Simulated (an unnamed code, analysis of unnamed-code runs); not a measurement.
## The substitutional impurity In_Si in SiC (F-43m) at charge 0

Wanted: the geometry of In_Si at charge 0 in SiC (F-43m), and the states that it brings. We take a cell of 54 host atoms with 1 Si taken out and 1 In put in.

Method: plane-wave PAW DFT, PBE; relaxation and single points of a defect supercell, in the unnamed code.

## 1. The starting structure

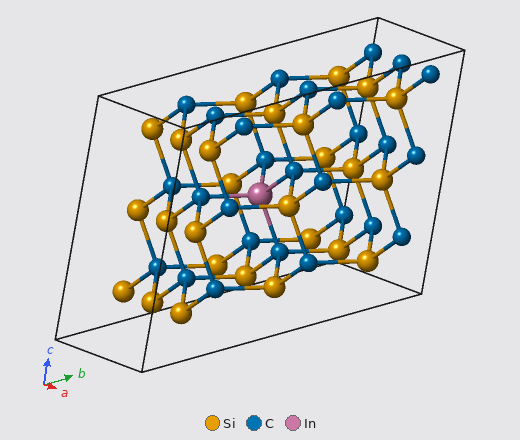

The starting structure, seen slightly off an axis (silicon orange, carbon blue, indium pink).

The cell holds 54 atoms: 26 Si, 27 C and 1 In. Cell: a = 9.290 Å, b = 9.290 Å, c = 9.290 Å, α = 60.0°, β = 60.0°, γ = 60.0°. It derives from SiC (space group F-43m). Nearest the centre at fractional (0.333, 0.667, 0.667): In35 at 0.00 Å, C18 at 1.90 Å, C36 at 1.90 Å, C30 at 1.90 Å, C34 at 1.90 Å, Si25 at 3.10 Å, Si17 at 3.10 Å, Si13 at 3.10 Å.

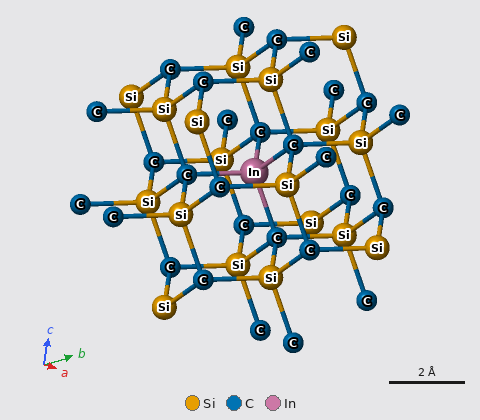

The atoms within 5 Å of the centre.

Structure file:

```xyz
54
Lattice="0.0000 6.5691 6.5691 6.5691 0.0000 6.5691 6.5691 6.5691 0.0000" Properties=species:S:1:pos:R:3 pbc="T T T"
Si    0.0000    0.0000    0.0000
C     1.0948    1.0948    1.0948
Si    2.1897    2.1897    0.0000
C     3.2845    3.2845    1.0948
Si    4.3794    4.3794    0.0000
C     5.4742    5.4742    1.0948
Si    2.1897    0.0000    2.1897
C     3.2845    1.0948    3.2845
Si    4.3794    2.1897    2.1897
C     5.4742    3.2845    3.2845
Si    6.5691    4.3794    2.1897
C     7.6639    5.4742    3.2845
Si    4.3794    0.0000    4.3794
C     5.4742    1.0948    5.4742
Si    6.5691    2.1897    4.3794
C     7.6639    3.2845    5.4742
Si    8.7588    4.3794    4.3794
C     9.8536    5.4742    5.4742
Si    0.0000    2.1897    2.1897
C     1.0948    3.2845    3.2845
Si    2.1897    4.3794    2.1897
C     3.2845    5.4742    3.2845
Si    4.3794    6.5691    2.1897
C     5.4742    7.6639    3.2845
Si    2.1897    2.1897    4.3794
C     3.2845    3.2845    5.4742
Si    4.3794    4.3794    4.3794
C     5.4742    5.4742    5.4742
Si    6.5691    6.5691    4.3794
C     7.6639    7.6639    5.4742
Si    4.3794    2.1897    6.5691
C     5.4742    3.2845    7.6639
Si    6.5691    4.3794    6.5691
C     7.6639    5.4742    7.6639
In    8.7588    6.5691    6.5691
C     9.8536    7.6639    7.6639
Si    0.0000    4.3794    4.3794
C     1.0948    5.4742    5.4742
Si    2.1897    6.5691    4.3794
C     3.2845    7.6639    5.4742
Si    4.3794    8.7588    4.3794
C     5.4742    9.8536    5.4742
Si    2.1897    4.3794    6.5691
C     3.2845    5.4742    7.6639
Si    4.3794    6.5691    6.5691
C     5.4742    7.6639    7.6639
Si    6.5691    8.7588    6.5691
C     7.6639    9.8536    7.6639
Si    4.3794    4.3794    8.7588
C     5.4742    5.4742    9.8536
Si    6.5691    6.5691    8.7588
C     7.6639    7.6639    9.8536
Si    8.7588    8.7588    8.7588
C     9.8536    9.8536    9.8536
```

Known beforehand: the electronic dielectric constant, 7.06, and the static one, 10.43, computed on the host (DFPT, PBEsol, on the r2SCAN cell), and a cell off the functional's own equilibrium shifts the ionic part.

The cell's shortest repeat is 9.3 Å.

The run is spin-polarised, with the moment locked to 1 μB.

## 2. Geometry, PBE

Random displacements of about 0.05 Å break the site symmetry at the start, so that the relaxation can reach a distorted minimum if there is one. Forces are taken at the zone centre alone. The electron count is odd, so at least one spin is unpaired; this run locks the moment at 1 μB.

Input file q0_M1.relax_smeared/input.yaml:

```yaml
crystal:
  lattice:
    - [0.0, 2.18969493, 2.18969493]
    - [2.18969493, 0.0, 2.18969493]
    - [2.18969493, 2.18969493, 0.0]
  atoms:
    - { symbol: Si, position: [0.0, 0.0, 0.0] }
    - { symbol: C, position: [0.25, 0.25, 0.25] }
  supercell: [3, 3, 3]
  defects: [{ substitution: { at: 34, symbol: In } }]
basis:
  ecutwfc: 420
  xc_grid: 2
hamiltonian:
  xc: pbe
  pseudopotentials: { kind: paw, paw: { folder: soft_1 } }
kpoints:
  mp_grid: { grid: [1, 1, 1] }
magnetization:
  spin_polarized: true
  initial_magnetization: 1
  spin_locking: { lock_magnetization: hard }
scf:
  occupations: { method: fermi_dirac, width: 0.01 }
  max_iter: 60
output:
  forces: true
  charged_corrections: { epsilon: 7.06, static_epsilon: 10.43 }
relax:
  f_tol: 0.01
  max_steps: 80
  random_displacement: { amplitude: 0.05, seed: 9666 }
checkpoint:
  write: "../q0_M1.relax_smeared.run"
  compress: false
  write_wavefunctions: true
  write_every: 100000
```

The run is started by

```console
$ dft run input.yaml --threads 4 --pin off --max-ram 7536MiB --backend cpu --events-out ev --progress --plain --runs-dir out
```

Numbers of over 12 decimals in the logs are rounded to 6 here.

The program printed:

```text
[... repeated set-up lines and file paths are left out, and long positions are rounded to six places ...]
Engine: dft, aarch64-unknown-linux-gnu
Pseudopotentials: kind: paw
Pseudopotential: Si, paw, valence charge 4, recommended cutoff 420 eV (normal), soft_1/Si.paw
Pseudopotential: C, paw, valence charge 4, recommended cutoff 420 eV (normal), soft_1/C.paw
Pseudopotential: In, paw, valence charge 13, recommended cutoff 420 eV (normal), soft_1/In.paw
Functional definition: PBE
  parameter kappa = 0.804
  parameter beta = 0.066725
  exchange = pbe_x(kappa = kappa, mu = beta*pi^2/3)
  correlation = pbe_c(beta = beta)
Crystal: 54 atoms, lattice volume = 566.950 Å³
Basis set: ecut = 420 eV, 11017 PW (Γ), exchange–correlation on 128×128×128 points (8 copies of the dense FFT grid, shifted against one another)
Bands: 167, of which v1, the nominal top of the filled ones, is band 113 counted from 1 (112 counted from 0)
Symmetry: 1 space group operations
k-points: 1
Non-local potential: Si, projectors of the file, l = 0: 2, l = 1: 2, l = 2: 1
Non-local potential: C, projectors of the file, l = 0: 2, l = 1: 2, l = 2: 1
Non-local potential: In, projectors of the file, l = 0: 2, l = 1: 2, l = 2: 2, l = 3: 1
PAW form: soft (Blöchl's): semilocal exchange-correlation on the pseudo side does not see the compensation charge
PAW one-centre angular grid: Si, 110 points (default); XC on 64 Gauss nodes
PAW one-centre angular grid: C, 110 points (default); XC on 64 Gauss nodes
PAW one-centre angular grid: In, 590 points (default); XC on 64 Gauss nodes
Initial density: superposition of atomic densities (chi_scale 0.1, normalization cell, long waves kept (reshape's long-wave potential 0.17 eV rms))
Starting moments: Σ|m| = 1 μB on 54 of 54 sites
Initial wavefunctions: pseudopotential atomic-orbital guess
Functional: x = pbe(κ = 0.804, μ = 0.219515), c = pbe(β = 0.066725)
SCF iter   1: F=—  HF=-28948.447298 eV  |F-HF|=—  |Δ(HF+E_count)|=         —  Δρ=7.87e-2 (↑7.87e-2 ↓7.70e-2)  dr2=1.77e2  dr2_m=1.62e-2  M=1.000 μB ∫|m|=1.004 μB  β_m=0.30  ethr=3.10e-3  ⟨swp⟩=6.0  Hψ=1504  notcnv=0  defer=42
preconditioner: auto → Resta (q_TF=auto, 2.339 Å⁻¹)  ε∞=4.3  [insulator: Δε(μ)=0.070 eV  Ē_g=12.858 eV  σ=0.010 eV  W_gap=0.94  n_scr=112 (ndim 8)  ℏωp=23.4 eV  f_vac=0.000  D(μ)=6.19/eV (n_scr^D=26)  ε∞_Penn≈4.3]
spin=Collinear: Resta preconditioning applied to the charge; magnetization (m = ρ↑ − ρ↓) channel mixes plain (no charge-response kernel on spin).
SCF iter   2: F=—  HF=-28909.289527 eV  |F-HF|=—  |Δ(HF+E_count)|=    3.92e1  Δρ=4.42e-2 (↑4.42e-2 ↓4.33e-2)  dr2=5.42e1  dr2_m=4.06e-2  M=1.000 μB ∫|m|=1.021 μB  β_m=0.48  ethr=3.10e-3  ⟨swp⟩=3.0  Hψ=634  notcnv=0  defer=96
SCF iter   3: F=—  HF=-28893.473877 eV  |F-HF|=—  |Δ(HF+E_count)|=    1.58e1  Δρ=1.31e-2 (↑1.24e-2 ↓1.31e-2)  dr2=2.65e0  dr2_m=2.18e-2  M=1.000 μB ∫|m|=1.050 μB  β_m=0.63  ethr=3.10e-3  ⟨swp⟩=3.0  Hψ=631  notcnv=0  defer=96
SCF iter   4: F=—  HF=-28893.358895 eV  |F-HF|=—  |Δ(HF+E_count)|=   1.15e-1  Δρ=8.70e-3 (↑4.77e-3 ↓8.70e-3)  dr2=1.20e0  dr2_m=5.06e-2  M=1.000 μB ∫|m|=1.091 μB  β_m=0.61  ethr=1.18e-3  ⟨swp⟩=2.0  Hψ=416  notcnv=0  defer=96
SCF iter   5: F=—  HF=-28893.256072 eV  |F-HF|=—  |Δ(HF+E_count)|=   1.03e-1  Δρ=2.62e-3 (↑1.37e-3 ↓2.62e-3)  dr2=9.21e-2  dr2_m=5.67e-3  M=1.000 μB ∫|m|=1.081 μB  β_m=0.57  ethr=5.33e-4  ⟨swp⟩=2.0  Hψ=439  notcnv=0  defer=96
SCF iter   6: F=—  HF=-28893.267045 eV  |F-HF|=—  |Δ(HF+E_count)|=   1.10e-2  Δρ=3.35e-3 (↑6.70e-4 ↓3.35e-3)  dr2=1.13e-1  dr2_m=1.34e-2  M=1.000 μB ∫|m|=1.086 μB  β_m=0.57  ethr=4.10e-5  ⟨swp⟩=2.0  Hψ=418  notcnv=0  defer=96
SCF iter   7: F=—  HF=-28893.265838 eV  |F-HF|=—  |Δ(HF+E_count)|=   1.21e-3  Δρ=1.14e-3 (↑4.66e-4 ↓1.14e-3)  dr2=1.16e-2  dr2_m=1.54e-3  M=1.000 μB ∫|m|=1.086 μB  β_m=0.70  ethr=4.10e-5  ⟨swp⟩=2.0  Hψ=325  notcnv=0  defer=96
SCF iter   8: F=—  HF=-28893.269700 eV  |F-HF|=—  |Δ(HF+E_count)|=   3.86e-3  Δρ=4.28e-4 (↑1.40e-4 ↓4.28e-4)  dr2=2.34e-3  dr2_m=1.73e-4  M=1.000 μB ∫|m|=1.090 μB  β_m=0.68  ethr=5.15e-6  ⟨swp⟩=3.0  Hψ=478  notcnv=0  defer=96
SCF iter   9: F=—  HF=-28893.269965 eV  |F-HF|=—  |Δ(HF+E_count)|=   2.64e-4  Δρ=1.07e-4 (↑5.33e-5 ↓1.07e-4)  dr2=8.62e-5  dr2_m=1.97e-5  M=1.000 μB ∫|m|=1.092 μB  β_m=0.74  ethr=1.04e-6  ⟨swp⟩=2.0  Hψ=380  notcnv=0  defer=96
SCF iter  10: F=—  HF=-28893.269998 eV  |F-HF|=—  |Δ(HF+E_count)|=   3.34e-5  Δρ=4.36e-5 (↑2.17e-5 ↓4.36e-5)  dr2=1.72e-5  dr2_m=3.27e-6  M=1.000 μB ∫|m|=1.093 μB  β_m=0.79  ethr=3.83e-8  ⟨swp⟩=2.5  Hψ=464  notcnv=0  defer=96
SCF iter  11: F=—  HF=-28893.270001 eV  |F-HF|=—  |Δ(HF+E_count)|=   2.82e-6  Δρ=2.05e-5 (↑6.05e-6 ↓2.05e-5)  dr2=3.80e-6  dr2_m=5.95e-7  M=1.000 μB ∫|m|=1.094 μB  β_m=0.78  ethr=7.66e-9  ⟨swp⟩=2.0  Hψ=462  notcnv=0  defer=96
SCF iter  12: F=—  HF=-28893.270001 eV  |F-HF|=—  |Δ(HF+E_count)|=   7.04e-8  Δρ=6.96e-6 (↑2.82e-6 ↓6.96e-6)  dr2=4.91e-7  dr2_m=6.73e-8  M=1.000 μB ∫|m|=1.094 μB  β_m=0.83  ethr=1.11e-9  ⟨swp⟩=4.5  Hψ=919  notcnv=0
SCF iter  13: F=—  HF=-28893.270001 eV  |F-HF|=—  |Δ(HF+E_count)|=   4.07e-8  Δρ=2.57e-6 (↑1.07e-6 ↓2.57e-6)  dr2=6.98e-8  dr2_m=8.38e-9  M=1.000 μB ∫|m|=1.094 μB  β_m=0.80  ethr=2.18e-10  ⟨swp⟩=3.0  Hψ=788  notcnv=0
SCF iter  14: F=-28893.270001 eV  HF=-28893.270001 eV  |F-HF|=1.09e-9  |Δ(HF+E_count)|=  4.15e-10  Δρ=5.81e-7 (↑2.56e-7 ↓5.81e-7)  dr2=2.81e-9  dr2_m=5.89e-10  M=1.000 μB ∫|m|=1.094 μB  ethr=3.10e-11  ⟨swp⟩=3.0  Hψ=660  notcnv=0
SCF 1 converged in 14 iterations: F = -28893.270001 eV  dr2 = 2.81e-9
  greatest PAW one-centre occupation: 0.981 electrons in one spin orbital (limit 2), on the In atom at site 34 (counted from 0), in its partial waves of l = 2
relax step   1: F+E_penalty+E_count = -28893.27000115 eV  Δ(F+E_penalty+E_count) = +0.000e0 eV  max|allowed force component| = 6.429e0 eV/Å  Δτ_max = 0.0000 Å  (14 SCF iters, dr2 threshold 2.50e-6 eV, accepted)
[... the SCF cycles and remarks between the steps are left out from here to the last step ...]
relax step   2: F+E_penalty+E_count = -28897.13695174 eV  Δ(F+E_penalty+E_count) = -3.867e0 eV  max|allowed force component| = 1.695e0 eV/Å  Δτ_max = 0.1872 Å  (10 SCF iters, dr2 threshold 1.00e-4 eV, accepted)
relax step   3: F+E_penalty+E_count = -28897.88275274 eV  Δ(F+E_penalty+E_count) = -7.458e-1 eV  max|allowed force component| = 1.666e-1 eV/Å  Δτ_max = 0.0901 Å  (10 SCF iters, dr2 threshold 1.00e-4 eV, accepted)
relax step   4: F+E_penalty+E_count = -28897.89281576 eV  Δ(F+E_penalty+E_count) = -1.006e-2 eV  max|allowed force component| = 1.888e-1 eV/Å  Δτ_max = 0.0227 Å  (9 SCF iters, dr2 threshold 1.73e-6 eV, accepted)
relax step   5: F+E_penalty+E_count = -28897.89866393 eV  Δ(F+E_penalty+E_count) = -5.848e-3 eV  max|allowed force component| = 1.799e-1 eV/Å  Δτ_max = 0.0072 Å  (8 SCF iters, dr2 threshold 2.23e-6 eV, accepted)
relax step   6: F+E_penalty+E_count = -28897.90363482 eV  Δ(F+E_penalty+E_count) = -4.971e-3 eV  max|allowed force component| = 9.057e-2 eV/Å  Δτ_max = 0.0130 Å  (7 SCF iters, dr2 threshold 2.94e-5 eV, accepted)
relax step   7: F+E_penalty+E_count = -28897.90367576 eV  Δ(F+E_penalty+E_count) = -4.094e-5 eV  max|allowed force component| = 1.241e-1 eV/Å  Δτ_max = 0.0122 Å  (7 SCF iters, dr2 threshold 2.08e-6 eV, accepted)
relax step   8: F+E_penalty+E_count = -28897.90600658 eV  Δ(F+E_penalty+E_count) = -2.331e-3 eV  max|allowed force component| = 4.832e-2 eV/Å  Δτ_max = 0.0097 Å  (7 SCF iters, dr2 threshold 3.90e-6 eV, accepted)
relax step   9: F+E_penalty+E_count = -28897.90665530 eV  Δ(F+E_penalty+E_count) = -6.487e-4 eV  max|allowed force component| = 1.063e-2 eV/Å  Δτ_max = 0.0031 Å  (7 SCF iters, dr2 threshold 3.54e-7 eV, accepted)
SCF iter   1: F=—  HF=-28897.906332 eV  |F-HF|=—  |Δ(HF+E_count)|=         —  Δρ=1.10e-4 (↑4.54e-5 ↓1.10e-4)  dr2=1.43e-4  dr2_m=1.27e-5  M=1.000 μB ∫|m|=1.113 μB  β_m=0.30  ethr=2.41e-7  ⟨swp⟩=4.0  Hψ=730  notcnv=0  defer=96
SCF iter   2: F=—  HF=-28897.906320 eV  |F-HF|=—  |Δ(HF+E_count)|=   1.24e-5  Δρ=5.44e-5 (↑3.00e-5 ↓5.44e-5)  dr2=3.11e-5  dr2_m=3.67e-6  M=1.000 μB ∫|m|=1.113 μB  β_m=0.43  ethr=6.34e-8  ⟨swp⟩=1.5  Hψ=389  notcnv=0  defer=96
SCF iter   3: F=—  HF=-28897.906705 eV  |F-HF|=—  |Δ(HF+E_count)|=   3.86e-4  Δρ=2.31e-5 (↑1.27e-5 ↓2.31e-5)  dr2=3.88e-6  dr2_m=8.79e-7  M=1.000 μB ∫|m|=1.113 μB  β_m=0.56  ethr=1.38e-8  ⟨swp⟩=2.0  Hψ=433  notcnv=0  defer=96
SCF iter   4: F=—  HF=-28897.906706 eV  |F-HF|=—  |Δ(HF+E_count)|=   2.02e-7  Δρ=8.08e-6 (↑3.96e-6 ↓8.08e-6)  dr2=3.25e-7  dr2_m=1.31e-7  M=1.000 μB ∫|m|=1.113 μB  β_m=0.73  ethr=1.73e-9  ⟨swp⟩=2.0  Hψ=461  notcnv=0  defer=96
SCF iter   5: F=—  HF=-28897.906706 eV  |F-HF|=—  |Δ(HF+E_count)|=   1.54e-7  Δρ=3.75e-6 (↑1.47e-6 ↓3.75e-6)  dr2=1.27e-7  dr2_m=2.36e-8  M=1.000 μB ∫|m|=1.113 μB  β_m=0.77  ethr=4.44e-11  ⟨swp⟩=4.5  Hψ=973  notcnv=0
iter 6 did not close the SCF: its close was put off for a magnetic moment that had not settled (scf_convergence_deferred on its scf_iter line)
SCF iter   6: F=-28897.906706 eV  HF=-28897.906706 eV  |F-HF|=4.56e-9  |Δ(HF+E_count)|=   5.79e-9  Δρ=7.97e-7 (↑4.28e-7 ↓7.97e-7)  dr2=7.91e-9  dr2_m=1.01e-9  M=1.000 μB ∫|m|=1.113 μB  β_m=0.84  ethr=4.44e-11  ⟨swp⟩=4.0  Hψ=886  notcnv=0
SCF iter   7: F=-28897.906706 eV  HF=-28897.906706 eV  |F-HF|=9.24e-10  |Δ(HF+E_count)|=  2.91e-11  Δρ=2.82e-7 (↑1.57e-7 ↓2.82e-7)  dr2=1.31e-9  dr2_m=9.24e-11  M=1.000 μB ∫|m|=1.113 μB  ethr=3.52e-12  ⟨swp⟩=1.5  Hψ=789  notcnv=0
SCF 10 converged in 7 iterations: F = -28897.906706 eV  dr2 = 1.31e-9
relax step  10: F+E_penalty+E_count = -28897.90670579 eV  Δ(F+E_penalty+E_count) = -5.049e-5 eV  max|allowed force component| = 4.525e-3 eV/Å  Δτ_max = 0.0012 Å  (7 SCF iters, accepted)
NSCF: frozen V_eff on 1 k-points
the band table was solved once a step of the walk had ended and its energy, with any forces and stress, was formed, with the checks that follow a solve (1859 applications of the Hamiltonian). They found nothing against the state; [...]
SCF converged after 7 iterations
Stability checked in part: among states of this total moment the steps that led to this state did not find it unstable. No probe was made; neither looks for a lower state of another moment (fixed_total_moment; see scf.lower_state_search)
Magnetization: 1.0000 μB (113.0000 up, 112.0000 down)
Absolute magnetization: 1.1167 μB (∫|ρ↑−ρ↓|, with the PAW one-centre terms)
Spin contamination: 0.0021 ħ² per cell (⟨S²⟩ above its minimum at these occupations)
Per-site moments (μB) at R_I (Å): [(-4.1196409586030684e-5, 0.781577), (0.00139974, 0.781473), (-4.099248761759535e-5, 0.781591), [... 51 left out ...]
Free energy (F): -28897.906706 eV
Harris-Foulkes:  -28897.906706 eV  (|F-HF|=9.24e-10)
Internal energy: -28897.906425 eV  (E = F + TS)
E sigma→0 (E₀):  -28897.906566 eV
Entropy (-TS):   -0.000281 eV (-0.005 meV/atom)
Fermi energy:    10.133051 (↑ 11.076796, ↓ 10.133018) eV
--- Per-component energies (eV) ---
  E_band       = 794.330442
  E_kinetic    = 3820.793328
  E_local      = -3914.670714  (includes V_loc(G=0)·N_el)
  E_nonlocal   = 1511.289432
  E_hartree    = 1444.152261
  E_xc         = -2937.174815
  E_vxc        = -2973.993916  (∫ρ·V_xc dr)
  E_paw        = -20218.711911  (= ΣΔE_a)
  E_vpaw       = -537.393758  (= ΣTr[D̂ρ^β])
  E_aug_tail   = 0.001470  (compensation charges beyond the density's cutoff)
  E_ewald      = -8603.585476
  E_smearing   = -0.000281  (= −TS)
  E_closure    = 0.000000  (closes the sum)
  Σ components = -28897.906706   (vs F -28897.906706, Δ=0.00e0)
--- Forces (eV/Å), atoms counted from 1 ---
  atom   1  Si    -0.00095648    -0.00028001    -0.00011256
  atom   2  C      0.00020611     0.00086393    -0.00035517
  [... 15 atoms left out ...]
  atom  18  C     -0.00015058    -0.00356028    -0.00042105
  [... 4 atoms left out ...]
  atom  23  Si     0.00039053     0.00452554     0.00019259
  [... 1 atom left out ...]
  atom  25  Si     0.00086907     0.00126073     0.00034800
  [... 4 atoms left out ...]
  atom  30  C     -0.00003502    -0.00394512     0.00006541
  atom  31  Si     0.00087386     0.00045793    -0.00085080
  [... 2 atoms left out ...]
  atom  34  C     -0.00191623    -0.00354420     0.00124913
  atom  35  In     0.00094045     0.00289215    -0.00035984
  atom  36  C     -0.00205504    -0.00432462     0.00018170
  [... 10 atoms left out ...]
  atom  47  Si     0.00073076     0.00055937     0.00158106
  [... 5 atoms left out ...]
  atom  53  Si     0.00178219     0.00017104     0.00030177
  [... 1 atom left out ...]
  max |Σ_I F_I| component: 9.22e-6 eV/Å
--- Band table (eV) ---
  k-point 0 ↑: bands = ["-5.6922", "-4.4501", "-4.3778", "-4.3774", [... 159 left out ...] "17.7094", "17.7096", "18.1648", "18.6475"]
  k-point 0 ↓: bands = ["-5.6672", "-4.3537", "-4.3535", "-4.3499", [... 159 left out ...] "17.7185", "17.7186", "18.2465", "18.6625"]
--- Relaxed structure (10 steps of the walk, 10 accepted, 0 SCFs on fresh bases) ---
  F+E_penalty+E_count = -28897.90670579 eV   max|allowed force component| = 4.525e-3 eV/Å
  atoms:
    - { symbol: Si, position: [-0.000555, 0.000969, 0.000494] }
    - { symbol: C, position: [0.082507, 0.084874, 0.083703] }
    [... 15 atoms left out ...]
    - { symbol: C, position: [0.053262, 0.759331, 0.761129] }
    [... 4 atoms left out ...]
    - { symbol: Si, position: [0.333205, 0.002302, 0.667648] }
    [... 1 atom left out ...]
    - { symbol: Si, position: [0.331835, 0.331598, 0.005080] }
    [... 4 atoms left out ...]
    - { symbol: C, position: [0.428799, 0.379574, 0.763239] }
    - { symbol: Si, position: [0.333488, 0.669805, 0.001860] }
    [... 2 atoms left out ...]
    - { symbol: C, position: [0.426677, 0.759330, 0.387717] }
    - { symbol: In, position: [0.332128, 0.669578, 0.666567] }
    - { symbol: C, position: [0.426721, 0.759350, 0.761171] }
    [... 10 atoms left out ...]
    - { symbol: Si, position: [0.670645, 0.331591, 0.666274] }
    [... 5 atoms left out ...]
    - { symbol: Si, position: [0.667425, 0.669799, 0.667923] }
    [... 1 atom left out ...]
```

Wall time 57 s (4 threads of Arm Neoverse V1, shared host); peak memory 0.93 GiB.

[end of part 1 of 2]

[Logs are printed without paths, hosts, clocks, repeated set-up lines and the standing remarks that a program may print on its own settings, such as how far it seeks lower states.]

[Hosts, paths, dates, database ids (printed as entryN), source tags and the programs' standing remarks are cut or masked in the printed files.]

[A defect's name tells the site on which it was built; relaxed atoms can leave that site.]

[For some hosts the program warned that the k-mesh of the response run may be too coarse for force constants and the static dielectric constant; such warnings are not shown here.]
